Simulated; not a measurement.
Run report: HCl, geometry relaxation

HCl, computed with RKS PBE0-D4/def2-TZVP.

Figures and captions count atoms from 1; the log counts them from 0 in places.

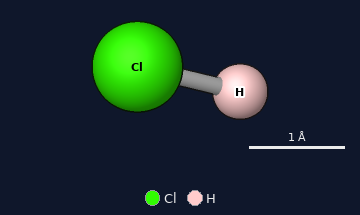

Figure 1. The starting structure (ball-and-stick view, seen at a tilt).

Input
```yaml
crystal:
  periodic: [false, false, false]
  atoms:
    - {symbol: Cl, position_ang: [0.573775, -0.842181, -3.037413]}
    - {symbol: H, position_ang: [-0.311016, -0.188461, -2.376379]}
basis:
  gaussian: {orbitals: def2-TZVP}
hamiltonian: {xc: pbe0, dispersion: d4}
relax: {f_tol: 0.005, max_steps: 200}
```

Run on 4 threads of Intel Xeon, 15 GiB of memory available, shared host.

Launched with:
```bash
dft run in.yaml --threads 4 --pin off --events-out ev --progress --plain --max-ram 9574MiB
```

The program's output
```
Functional definition: PBE0
  name "PBE0"
  cite "Adamo & Barone, J. Chem. Phys. 110, 6158 (1999) doi:10.1063/1.478522"
  cite "Perdew, Burke & Ernzerhof, Phys. Rev. Lett. 77, 3865 (1996) doi:10.1103/PhysRevLett.77.3865"
  parent pbe
  parameter a = 0.25
  parameter kappa = 0.804
  parameter beta = 0.06672455060314922
  exchange = (1 - a)*pbe_x(kappa = kappa, mu = beta*pi^2/3) + a*exact_x
  correlation = pbe_c(beta = beta)
312 factors; their error is unknown
mean field evaluation 1: about -12535.0595 eV, gradient 9.4e0 eV
mean field evaluation 2: about -12535.1406 eV, gradient 8.7e0 eV
mean field evaluation 4: about -12535.2775 eV, gradient 2.2e-1 eV
mean field evaluation 8: about -12535.3161 eV, gradient 5.7e-4 eV
mean field -12535.31612213 eV, -460.6643707458 hartree, gradient 4.2e-5 eV, S^2 0.000000; 0 other end points of the search recorded, 0 dependent functions left out
the calculation of the forces begins
reference -12535.31613750 eV, -460.6643713106 hartree; 9, 9 occupied and 34, 34 virtual orbitals, 312 factors
relax step   1: F+E_penalty+E_count = -12535.32070364 eV  Δ(F+E_penalty+E_count) = +0.000e0 eV  max|allowed force component| = 1.003e-1 eV/Å  Δτ_max = 0.0000 Å  (21 SCF iters, accepted)
these checks for a lower state are left out or cut short: starts, cluster_reference, orbital_swaps, neighbouring_geometries, increment
312 factors; their error is unknown
mean field evaluation 16: about -12535.3164 eV, gradient 9.6e-6 eV
mean field -12535.31640219 eV, -460.6643810378 hartree, gradient 9.9e-6 eV, S^2 0.000000; 0 other end points of the search recorded, 0 dependent functions left out
the calculation of the forces begins
reference -12535.31641754 eV, -460.6643816020 hartree; 9, 9 occupied and 34, 34 virtual orbitals, 312 factors
relax step   2: F+E_penalty+E_count = -12535.32098156 eV  Δ(F+E_penalty+E_count) = -2.779e-4 eV  max|allowed force component| = 4.091e-2 eV/Å  Δτ_max = 0.0014 Å  (25 SCF iters, accepted)
these checks for a lower state are left out or cut short: starts, cluster_reference, orbital_swaps, neighbouring_geometries, increment
312 factors; their error is unknown
mean field -12535.31645841 eV, -460.6643831040 hartree, gradient 6.5e-6 eV, S^2 0.000000; 0 other end points of the search recorded, 0 dependent functions left out
the calculation of the forces begins
reference -12535.31647376 eV, -460.6643836680 hartree; 9, 9 occupied and 34, 34 virtual orbitals, 312 factors
relax step   3: F+E_penalty+E_count = -12535.32103631 eV  Δ(F+E_penalty+E_count) = -5.475e-5 eV  max|allowed force component| = 3.064e-4 eV/Å  Δτ_max = 0.0009 Å  (19 SCF iters, accepted)
312 factors; their error is unknown
mean field evaluation 32: about -12535.2776 eV, gradient 6.1e-1 eV
```

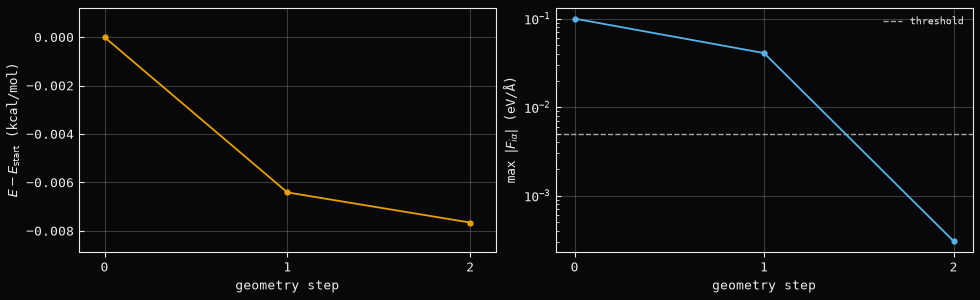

Figure 2. Progress of the relaxation, step by step (the first geometry is step 0 here and step 1 in the log). After 2 geometry steps the energy has fallen by 0.01 kcal/mol. The largest force component goes from 0.1 to 0.00031 eV/Å. No atom moves by more than 0.005 Å after the best rigid fit. Among the contacts that change: Cl1–H2 1.283 → 1.279 Å. (Atoms are counted from 1 in the order of the input.)

```
mean field -12535.31645841 eV, -460.6643831040 hartree, gradient 6.6e-6 eV, S^2 0.000000; 1 other end points of the search recorded, 0 dependent functions left out
the calculation of the forces begins
reference -12535.31647376 eV, -460.6643836680 hartree; 9, 9 occupied and 34, 34 virtual orbitals, 312 factors
Total energy: -12535.32105166 eV, -460.6645519026 hartree
Atom 0 at     0.572201    -0.841018    -3.036237 Å, force     0.000306    -0.000226    -0.000229 eV/Å
Atom 1 at    -0.309442    -0.189624    -2.377555 Å, force    -0.000306     0.000226     0.000229 eV/Å
Dipole moment:    -0.181044     0.133763     0.135260 e Å
```

Trajectory as extended XYZ (Å, eV, eV/Å), 3 frames, from step=1 to step=3
```
2
Properties=species:S:1:pos:R:3:forces:R:3 step=1 energy=-12535.32070
Cl    0.5738   -0.8422   -3.0374   -0.1003   0.0741   0.0750
H    -0.3110   -0.1885   -2.3764    0.1003  -0.0741  -0.0750
2
Properties=species:S:1:pos:R:3:forces:R:3 step=2 energy=-12535.32098
Cl    0.5728   -0.8415   -3.0367   -0.0409   0.0302   0.0306
H    -0.3101   -0.1892   -2.3771    0.0409  -0.0302  -0.0306
2
Properties=species:S:1:pos:R:3:forces:R:3 step=3 energy=-12535.32104
Cl    0.5722   -0.8410   -3.0362    0.0003  -0.0002  -0.0002
H    -0.3094   -0.1896   -2.3776   -0.0003   0.0002   0.0002
```

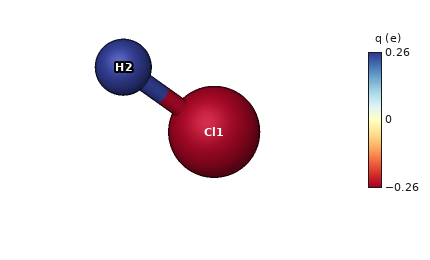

Figure 3. Mulliken charges, as the colour of each atom (ball-and-stick view, seen at an oblique angle; atoms are numbered from 1 in the order of the input; Mulliken charges depend strongly on the basis). By element: Cl −0.25 and H +0.25 e.

Key numbers

| quantity | value |
| --- | --- |
| outcome | converged |
| total energy | −12535.3211 eV |
| mean-field energy | −12535.3165 eV |
| dispersion energy | −0.0046 eV |
| SCF solution under orbital rotations | stable |
| largest force (length of the vector) at the end | under 0.001 eV/Å |
| dipole moment | 1.26 D |
| peak memory | 0.5 GiB |

Time and hardware: the PBE0-D4/def2-TZVP relaxation behind this (2 atoms in its input) took 0.35 s of wall time on 4 threads of Intel Xeon 6975P-C. The machine was shared, so the time is rough. The program was a development build.
